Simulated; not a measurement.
Single-point calculation of Mo4HS8

System: Mo4HS8 (slab, 13 atoms in the cell).
Method: DFT PBE+D3(BJ), scalar-relativistic, plane waves, PAW, no spin polarisation.

The structure derives from a Materials Project entry. It belongs to a series of runs on one base structure; here: H at a top Mo site, density for the difference.

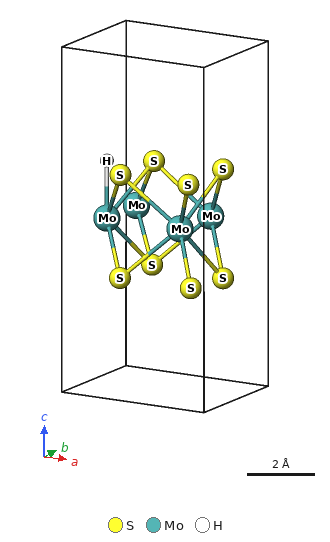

Fig. 1: The input geometry (ball-and-stick view of the cell of the calculation, with the vacuum cut short, seen slightly off an axis). An atom can appear more than once, as a periodic image.

## Input
```yaml
crystal:
  lattice:
    - [6.3091220096, -5.7e-09, 0.0]
    - [-3.1545609999, 5.4638599388, 0.0]
    - [0.0, 0.0, 23.4354671976]
  atoms:
    - { symbol: S, position: [0.3339186304, 0.1660813696, 0.4276812989] }
    - { symbol: S, position: [0.3339186304, 0.6678372608, 0.4276812989] }
    - { symbol: S, position: [0.8321627392, 0.1660813696, 0.4276812989] }
    - { symbol: S, position: [0.8333333333, 0.6666666667, 0.4234804461] }
    - { symbol: Mo, position: [0.1666666667, 0.3333333333, 0.4946271713] }
    - { symbol: Mo, position: [0.1521212967, 0.8260606484, 0.493754096] }
    - { symbol: Mo, position: [0.6739393516, 0.3478787033, 0.493754096] }
    - { symbol: Mo, position: [0.6739393516, 0.8260606484, 0.493754096] }
    - { symbol: S, position: [0.3408973924, 0.1591026076, 0.5606635223] }
    - { symbol: S, position: [0.3408973924, 0.6817947847, 0.5606635223] }
    - { symbol: S, position: [0.8182052153, 0.1591026076, 0.5606635223] }
    - { symbol: S, position: [0.8333333333, 0.6666666667, 0.5635532488] }
    - { symbol: H, position: [0.1666666667, 0.3333333333, 0.5685288719] }
basis:
  ecutwfc: 600.0
  fft_grid_basis: typed
kpoints:
  mp_grid: { grid: [6, 6, 1] }
hamiltonian:
  xc: pbe
  dispersion: d3bj
  pseudopotentials: { kind: paw }
scf:
  occupations: { method: gaussian, width: 0.05 }
output:
  forces: true
  eigenvalues: true
  write_density: true
  volumetric_format: npy
  bader: true
efield:
  axis: 3
  dipole_correction: true
  ramp_width: 0.04
checkpoint:
  read: start.run
  write: ck
  compress: false
  write_wavefunctions: false
  write_every: 100000
```

Run on 4 threads of Arm Neoverse V2, 24 GiB of memory available, shared host.

Launched with:
```bash
dft run input.yaml --threads 4 --pin off --max-ram 8847MiB --backend cpu --events-out ev --progress --plain --runs-dir out
```

## Log
```
Warning: checkpoint.read: spin treatment differs: saved collinear, current unpolarized; the saved charge density seeds this run and the saved magnetisation is not carried: this deck is unpolarised; the saved density holds an absolute magnetisation of 6.3e-5 μB; saved orbitals and DFT+U occupations are not carried; the saved PAW projector densities are carried summed over spin
Engine: dft, aarch64-unknown-linux-gnu
Pseudopotentials: kind: paw
Pseudopotential: S, paw, valence charge 6, recommended cutoff 420 eV (normal), S.paw
Pseudopotential: Mo, paw, valence charge 14, recommended cutoff 420 eV (normal), Mo.paw
Pseudopotential: H, paw, valence charge 1, recommended cutoff 420 eV (normal), H.paw
Functional definition: PBE
  parameter kappa = 0.804
  parameter beta = 0.06672455060314922
  exchange = pbe_x(kappa = kappa, mu = beta*pi^2/3)
  correlation = pbe_c(beta = beta)
Crystal: 13 atoms, lattice volume = 807.871 Å³
Basis set: ecut = 600 eV, 27057 PW (Γ), exchange–correlation on 108×108×384 points (8 copies of the dense FFT grid, shifted against one another)
Bands: 66, of which v1, the nominal top of the filled ones, is band 53 counted from 1 (52 counted from 0)
Symmetry: 6 space group operations
Space group: P3m1 (ITA 156), of the structure as read, at distance tolerance 9.3e-5 Å
k-points: 7 of 36 (time reversal used)
Non-local potential: S, projectors of the file, l = 0: 2, l = 1: 2, l = 2: 2
Non-local potential: Mo, projectors of the file, l = 0: 3, l = 1: 2, l = 2: 2, l = 3: 1
Non-local potential: H, projectors of the file, l = 0: 2, l = 1: 1
PAW form: soft (Blöchl's): semilocal exchange-correlation on the pseudo side does not see the compensation charge
PAW one-centre angular grid: S, 110 points (default); XC on 64 Gauss nodes
PAW one-centre angular grid: Mo, 590 points (default); XC on 64 Gauss nodes
PAW one-centre angular grid: H, 110 points (default); XC on 64 Gauss nodes
Initial density: read from a saved state, or passed on in memory by an earlier SCF of this step, an earlier step, the calling program or the single point that the run made first
Initial wavefunctions: pseudopotential atomic-orbital guess
Functional: x = pbe(κ = 0.804, μ = 0.2195149727645171), c = pbe(β = 0.06672455060314922)
iter 1 solved again at ethr=7.73e-8 eV; its pass at ethr=3.10e-3 eV (dr2=8.12e-5 eV) is discarded
SCF iter   1: F=—  HF=-27068.687523 eV  |F-HF|=—  |Δ(HF+E_count)|=         —  Δρ=1.28e-6  dr2=9.95e-9  ethr=7.73e-8  p=0.070 e·Å  D=1.56e-2 V/Å  ΔV_dip=-0.37 eV  dr2_dipole=7.74e-12  V_vac-E_F(+/−)=3.99/4.36 eV  ⟨swp⟩=5.3  Hψ=4062  notcnv=0
efield: sawtooth ramp at fractional position 0.9800 (handed on by an earlier solve), width 0.0400; the density the first Hamiltonian is built on has a dipole p = 0.070 e·Å; the dipole correction subtracts the counter field D = 1.56e-2 V/Å, which shifts the + side's vacuum level by -0.37 eV against the − side's; the planar-averaged density in the ramp window peaks in size at 1.5e-6 e/Å³
eigensolver tolerance schedule: the retry pair's looser diagonalisation over-reported the residual by 8161.26 of it (diagonalisation noise at 0.26 of the residual, at the tolerance the schedule requests for it); recorded, not acted on — ethr = c·dr2/N_el stays at c = 1.0e-1
preconditioner: auto → LDOS  [insulator: Δε(μ)=0.130 eV  Ē_g=7.905 eV  σ=0.050 eV  W_gap=0.83  n_scr=80 (ndim 8)  ℏωp=11.2 eV  f_vac=0.705  D(μ)=2.76/eV (n_scr^D=4)  ε∞_Penn≈3.0  β→1.0]
SCF iter   2: F=-27068.687496 eV  HF=-27068.687496 eV  |F-HF|=6.70e-9  |Δ(HF+E_count)|=   2.69e-5  Δρ=1.03e-6  dr2=1.04e-8  ethr=9.47e-12  p=0.070 e·Å  D=1.56e-2 V/Å  ΔV_dip=-0.37 eV  dr2_dipole=1.22e-11  V_vac-E_F(+/−)=3.99/4.36 eV  ⟨swp⟩=11.7  Hψ=2544  notcnv=0
SCF 1 converged in 2 iterations: F = -27068.687496 eV  dr2 = 1.04e-8
  greatest PAW one-centre occupation: 0.998 electrons in one spin orbital (limit 2), on the Mo atom at site 4 (counted from 0), in its partial waves of l = 0
SCF converged after 2 iterations
Free energy (F): -27068.687496 eV
Harris-Foulkes:  -27068.687496 eV  (|F-HF|=6.70e-9)
Internal energy: -27068.684049 eV  (E = F + TS)
E sigma→0 (E₀):  -27068.685773 eV
Entropy (-TS):   -0.003447 eV (-0.265 meV/atom)
Fermi energy:    0.135201 eV
Dipole field:    D = 0.015645 V/Å  (p = 0.069850 e·Å, saw-weighted, corrected)
Work function:   Φ+ = 3.9924 eV   Φ− = 4.3590 eV
Levels:          The Fermi level and band energies are counted from a zero that moves with the ramp; work functions are not
--- Per-component energies (eV) ---
  E_band       = -1857.346225
  E_kinetic    = 2642.040496
  E_local      = -81695.634911  (includes V_loc(G=0)·N_el)
  E_nonlocal   = 799.209564
  E_hartree    = 39322.196931
  E_xc         = -1523.867715
  E_vxc        = -1632.792459  (∫ρ·V_xc dr)
  E_paw        = -17607.197910  (= ΣΔE_a)
  E_vpaw       = -614.752385  (= ΣTr[D̂ρ^β])
  E_aug_tail   = -0.000043  (compensation charges beyond the density's cutoff)
  E_efield     = 0.000546  (sawtooth field / dipole correction)
  E_vefield    = 0.205178  (∫n·V_field dr)
  E_ewald      = 30998.508903
  E_disp       = -3.939910  (pairwise vdW)
  E_smearing   = -0.003447  (= −TS)
  E_closure    = -0.000000  (closes the sum)
  Σ components = -27068.687496   (vs F -27068.687496, Δ=0.00e0)
--- Forces (eV/Å), atoms counted from 1 ---
  atom   1  S     -0.00449806     0.00259696     0.00474676
  atom   2  S     -0.00000000    -0.00519391     0.00474676
  atom   3  S      0.00449806     0.00259696     0.00474676
  atom   4  S     -0.00000000     0.00000000     0.03272148
  atom   5  Mo    -0.00000000     0.00000000     0.01629556
  atom   6  Mo    -0.01314307    -0.00758816     0.00283139
  atom   7  Mo     0.00000000     0.01517631     0.00283139
  atom   8  Mo     0.01314307    -0.00758816     0.00283139
  atom   9  S     -0.00934821     0.00539719    -0.01980740
  atom  10  S     -0.00000000    -0.01079438    -0.01980740
  atom  11  S      0.00934821     0.00539719    -0.01980740
  atom  12  S     -0.00000000     0.00000000    -0.01521795
  atom  13  H      0.00000000    -0.00000000     0.00285984
  max |Σ_I F_I| component: 2.88e-5 eV/Å
--- Band table (eV; the first three rows and the last of 7) ---
  k-point 0: bands = ["-62.4369", "-62.2641", "-62.2295", "-62.2295", "-36.6943", "-36.6943", "-36.6629", "-36.5913", "-36.4263", "-36.3690", "-36.3690", "-36.3559", "-36.3559", "-36.3051", "-36.1830", "-36.1830", "-15.9528", "-14.5883", "-14.0086", "-14.0086", "-13.8123", "-13.5907", "-13.5660", "-13.5660", "-9.1577", "-7.4092", "-7.4092", "-7.2802", "-6.7692", "-6.5189", "-6.5189", "-5.7760", "-5.7297", "-5.7297", "-4.7645", "-4.7645", "-4.6645", "-4.0777", "-4.0777", "-3.9249", "-3.5081", "-3.4909", "-3.4909", "-2.9626", "-2.9626", "-2.8310", "-2.6860", "-2.5085", "-2.5085", "-2.1529", "-2.1529", "-1.8210", "0.7084", "0.7495", "0.7495", "1.0755", "1.1392", "1.1392", "1.2648", "1.2648", "1.5155", "1.5155", "1.6251", "1.9477", "1.9477", "2.6875"]
  k-point 1: bands = ["-62.4366", "-62.2629", "-62.2310", "-62.2295", "-36.6823", "-36.6724", "-36.6619", "-36.5748", "-36.4237", "-36.3804", "-36.3697", "-36.3658", "-36.3577", "-36.3109", "-36.2059", "-36.1876", "-15.8484", "-14.5386", "-14.1553", "-14.0122", "-13.8343", "-13.6750", "-13.5828", "-13.5636", "-8.9793", "-7.2769", "-7.2634", "-7.1400", "-6.6689", "-6.5142", "-6.4108", "-5.7822", "-5.6671", "-5.6441", "-4.8711", "-4.8076", "-4.5871", "-4.3336", "-4.0228", "-3.9819", "-3.8008", "-3.4949", "-3.4205", "-3.3029", "-3.1115", "-3.0621", "-2.7693", "-2.6168", "-2.5514", "-2.1518", "-2.1097", "-1.7964", "0.4838", "0.6729", "0.7799", "1.0152", "1.0478", "1.1166", "1.1601", "1.3260", "1.3663", "1.5317", "1.7536", "1.9712", "2.0762", "2.4180"]
  k-point 2: bands = ["-62.4359", "-62.2600", "-62.2347", "-62.2295", "-36.6601", "-36.6554", "-36.6157", "-36.5371", "-36.4225", "-36.4164", "-36.3785", "-36.3768", "-36.3630", "-36.3157", "-36.2612", "-36.1974", "-15.5535", "-14.5811", "-14.3711", "-14.0197", "-13.9015", "-13.8558", "-13.5869", "-13.5583", "-8.5793", "-6.9701", "-6.9399", "-6.7993", "-6.5513", "-6.5067", "-6.0545", "-5.7296", "-5.5079", "-5.4654", "-5.0873", "-4.9062", "-4.8589", "-4.5943", "-4.3790", "-4.1977", "-3.9722", "-3.7270", "-3.5991", "-3.5322", "-3.2575", "-3.2418", "-2.8606", "-2.8545", "-2.6646", "-2.2409", "-2.1716", "-1.7642", "0.1880", "0.5065", "0.5358", "0.8191", "0.8571", "0.9756", "1.1715", "1.2874", "1.5138", "1.5914", "1.7008", "1.7092", "1.8739", "2.5487"]
  k-point 6: bands = ["-62.4355", "-62.2568", "-62.2387", "-62.2291", "-36.6587", "-36.5962", "-36.5920", "-36.4946", "-36.4590", "-36.4229", "-36.4091", "-36.3847", "-36.3645", "-36.3211", "-36.2773", "-36.2245", "-15.0027", "-14.8968", "-14.5988", "-14.0580", "-14.0195", "-13.9728", "-13.6615", "-13.3609", "-8.1766", "-7.1411", "-6.5442", "-6.5012", "-6.4873", "-5.8516", "-5.4971", "-5.4571", "-5.4028", "-5.3964", "-5.3040", "-5.2536", "-5.1186", "-4.9680", "-4.9286", "-4.6741", "-4.6568", "-3.8037", "-3.6819", "-3.6540", "-3.6238", "-2.8632", "-2.7538", "-2.5856", "-2.5015", "-2.4459", "-2.3525", "-1.4218", "-0.2506", "0.1687", "0.1753", "0.5016", "0.8920", "0.9507", "0.9538", "1.0881", "1.1273", "1.2146", "1.4183", "2.0705", "2.4959", "2.5687"]
--- Bader charges: 13 sites ---
  site symbol  charge [e]  shift [e]
     0      S     -0.6138     0.0009
     1      S     -0.6138     0.0009
     2      S     -0.6138     0.0009
     3      S     -0.6087     0.0010
     4     Mo      1.1832     0.0010
     5     Mo      1.2082     0.0018
     6     Mo      1.2082     0.0018
     7     Mo      1.2082     0.0018
     8      S     -0.5945     0.0009
     9      S     -0.5945     0.0009
    10      S     -0.5945     0.0009
    11      S     -0.6307     0.0010
    12      H      0.0564     0.0009
  estimated error of the sums over rays = 7.4e-4 e
```

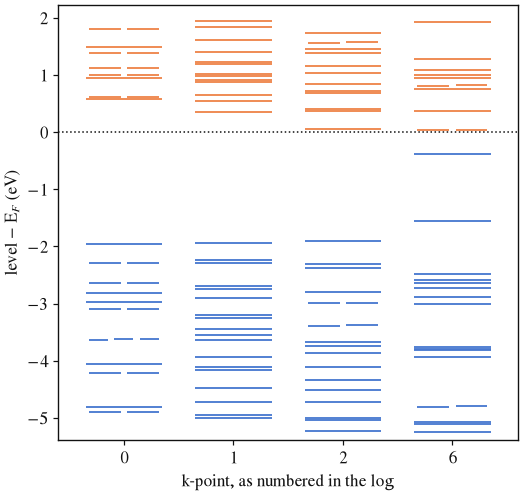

Fig. 2: Kohn–Sham levels near the Fermi level (dotted) at the few k-points that the log prints; levels within 0.02 eV of each other stand side by side. The system is metallic on the full mesh.

## Results in brief

```csv
quantity,value
outcome,converged
electrons treated,105
free energy,−27068.6875 eV
"work function, top face",3.99 eV
"work function, bottom face",4.36 eV
Fermi energy,0.135 eV
gap on the k-point mesh,none (metallic)
work function (upper face),3.99 eV
largest force (length of the vector),0.033 eV/Å
wall time,34 s (CPU time 2.3 min)
peak memory,2.1 GiB
```

The cell holds an odd number of electrons but the run has no spin polarisation, so a band is left half filled.
